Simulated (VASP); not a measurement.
**Li: density, localisation and related maps**

```
Li
1.0
     3.32549    0.00000    0.00000
     0.00000    3.32549    0.00000
     0.00000    0.00000    3.32549
Li
2
Direct
  0.00000 0.00000 0.00000
  0.50000 0.50000 0.50000
```

Space group Im-3m.

Theory: VASP Kohn-Sham DFT of a periodic cell, PBE with D3(BJ), VASP PAW PBE potentials, recommended (VASP).

The density is the valence pseudo-density of a PAW calculation; it isn't the true density close to the nuclei.

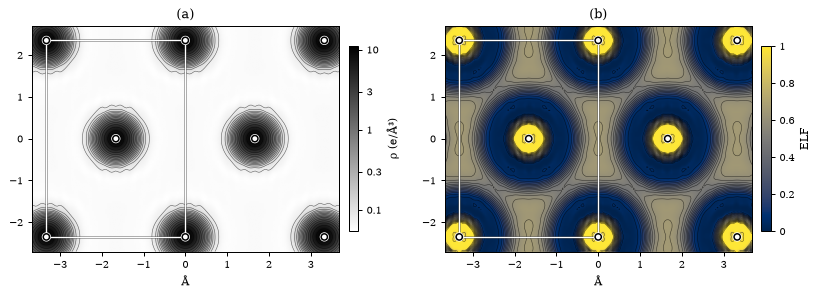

Figure 1. (a) valence electron density; (b) electron localisation function on the (110) plane of the conventional cell. Circles mark the nuclei in the plane (Li).

Q: What do the fields say about this system?

A: Atoms in the plane: Li. Li–Li (2.88 Å): ρ is about 0.06 e/Å³ halfway; the ELF reaches about 0.50 near the midpoint. Between the atoms the lowest density in this plane is 0.05 e/Å³.

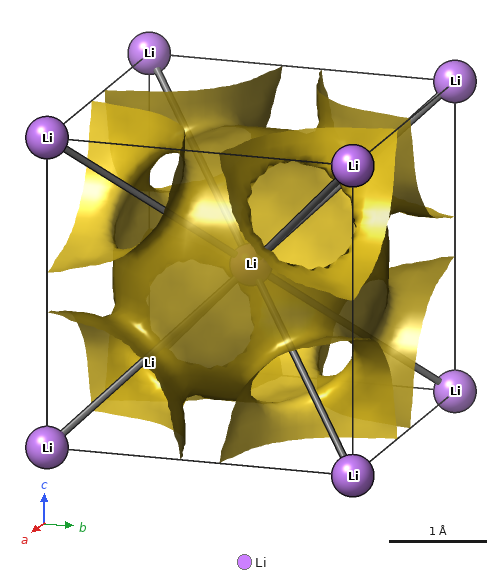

Figure 2. Isosurface of the electron localisation function at 0.6 (yellow), seen slightly off an axis. Only the valence region is drawn (cores and ρ < 0.01 e/Å³ removed). Sticks mark near contacts.

Q: Describe the localisation domains.

A: The surface consists of one network that runs through the whole crystal, counted in one cell of 2 atoms. Regions shared between cells count once. There are no localised bonds or lone pairs at this value.

Run time: the PBE+D3(BJ) single point behind this took 9.4 s (wall time) on one MPI rank of Intel Xeon 6975P-C (Granite Rapids). Command: `mpirun -np 1 vasp_std > vasp.out`. The host was shared with other jobs.
